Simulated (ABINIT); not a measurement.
# Bands of HCl along high-symmetry lines

HCl, orthorhombic, space group Imm2 (No. 44), with a = 4.251 Å, b = 5.748 Å and c = 4.344 Å. The plot shows bands taken from an LDA calculation by ABINIT (a plane-wave cutoff of 844 eV). Dots are the computed points. Zero is the top of the valence band.

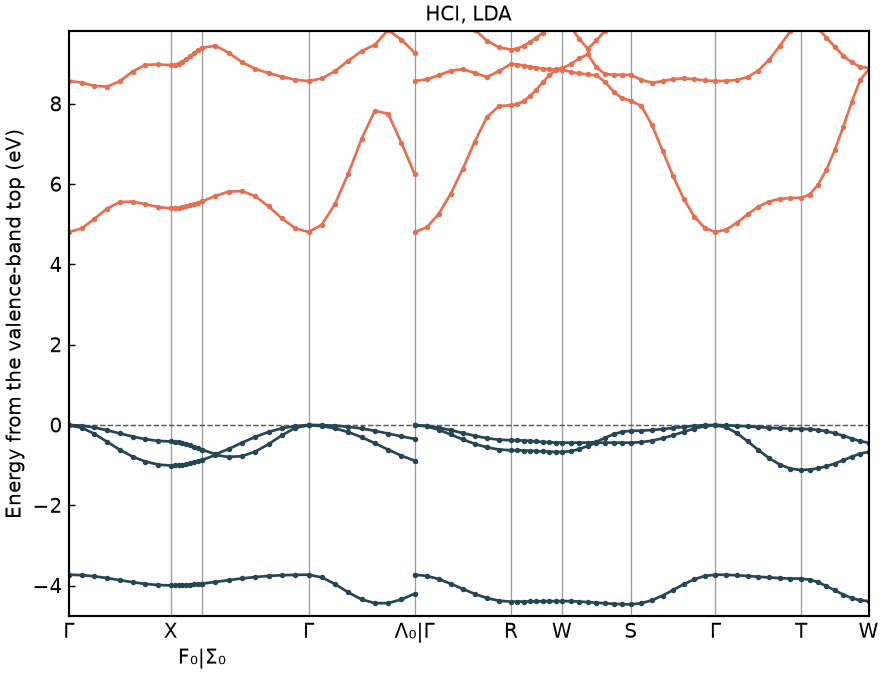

Both band edges lie at Γ on this path. The gap is 4.80 eV and direct on this path, to within 0.01 eV. The uppermost set of filled bands, two in number, spans 1.1 eV on these lines. A gap of 2.6 eV parts them from the next set. LDA as a rule gives too small a gap, so the measured one is probably larger. The run says nothing on whether this crystal structure is the stable one.

```
point  highest filled (eV)  lowest empty (eV)  difference (eV)
    Γ                 0.00               4.80             4.80
    X                −0.41               5.40             5.81
   F₀                −0.61               5.57             6.18
   Σ₀                −0.61               5.57             6.18
   Λ₀                −0.35               6.25             6.60
    R                −0.38               7.96             8.34
    W                −0.44               8.85             9.29
    S                −0.15               8.08             8.22
    T                −0.10               5.66             5.76
```

Wall times in the study that this comes from, which may hold more runs than are used here (ABINIT, LDA, HCl, 2 atoms, cutoff 31 Ha), all on 4 MPI ranks of Intel Xeon Platinum 8488C (Sapphire Rapids), shared host:

| run | k-mesh | wall time |
| --- | --- | --- |
| SCF | 6×6×6 | 9.4 s |
| bands | – | 9 s |

Each time is that of one step. Some steps read the files of earlier runs, which need not all be listed here.
